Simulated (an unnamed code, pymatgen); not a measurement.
# Which functional gets the lattice constants of SnO₂ right?

Cassiterite (SnO₂), tetragonal, space group P4₂/mnm (No. 136), a = 4.736 Å and c = 3.187 Å, as measured (doi:10.1107/S0108768110011845). The cell and the atoms were relaxed at zero pressure with eight functionals in the unnamed code.

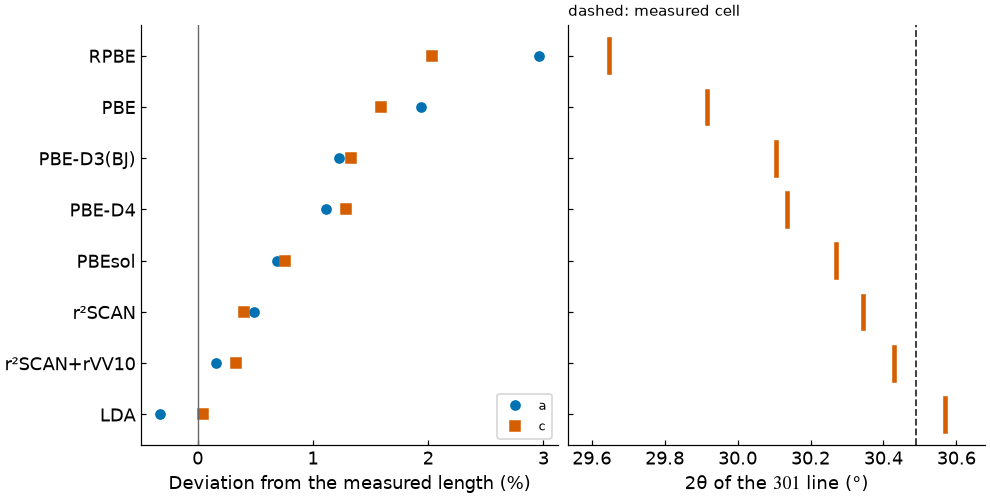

The volume deviates by −0.6 % with LDA, the smallest cell, to +8.2 % with RPBE, the largest. LDA, PBEsol and PBE follow in their usual order: LDA binds most strongly, PBE least. The dispersion correction in PBE-D4 makes the cell's volume 1.9 % smaller than with PBE alone. In a powder pattern that matters: with X-rays of 0.7439 Å the (301) line stands at 30.49° for the measured cell and between 29.65° and 30.57° for the computed ones. The computed cells leave out thermal expansion and zero-point motion, which usually make a real cell slightly larger; the temperature of the measurement isn't recorded.

| functional | a (Å) | c (Å) | volume (%) |
| --- | --- | --- | --- |
| measured | 4.736 | 3.187 |  |
| LDA | 4.720 | 3.189 | −0.6 |
| r²SCAN+rVV10 | 4.743 | 3.198 | +0.7 |
| r²SCAN | 4.759 | 3.200 | +1.4 |
| PBEsol | 4.768 | 3.211 | +2.2 |
| PBE-D4 | 4.788 | 3.228 | +3.5 |
| PBE-D3(BJ) | 4.794 | 3.230 | +3.8 |
| PBE | 4.827 | 3.238 | +5.6 |
| RPBE | 4.876 | 3.252 | +8.2 |

Run times and hardware (SnO2), all on 4 threads of Arm Neoverse V1, shared host:

| program | run | level | atoms | k-mesh | cutoff | wall time |
| --- | --- | --- | --- | --- | --- | --- |
| pymatgen | X-ray powder pattern | – | – | – | – | 2.9 s |
| unnamed code | cell relaxation | PBE | 6 | 6×6×8 | 420 eV | 13 s |
| unnamed code | cell relaxation | LDA | 6 | 6×6×8 | 420 eV | 9.6 s |
| unnamed code | cell relaxation | PBEsol | 6 | 6×6×8 | 420 eV | 10 s |
| unnamed code | cell relaxation | PBE-D3(BJ) | 6 | 6×6×8 | 420 eV | 11 s |
| unnamed code | cell relaxation | PBE-D4 | 6 | 6×6×8 | 420 eV | 12 s |
| unnamed code | cell relaxation | RPBE | 6 | 6×6×8 | 420 eV | 13 s |
| unnamed code | cell relaxation | r2SCAN | 6 | 6×6×8 | 500 eV | 20 s |
| unnamed code | cell relaxation | r2SCAN+rVV10 | 6 | 6×6×8 | 500 eV | 23 s |
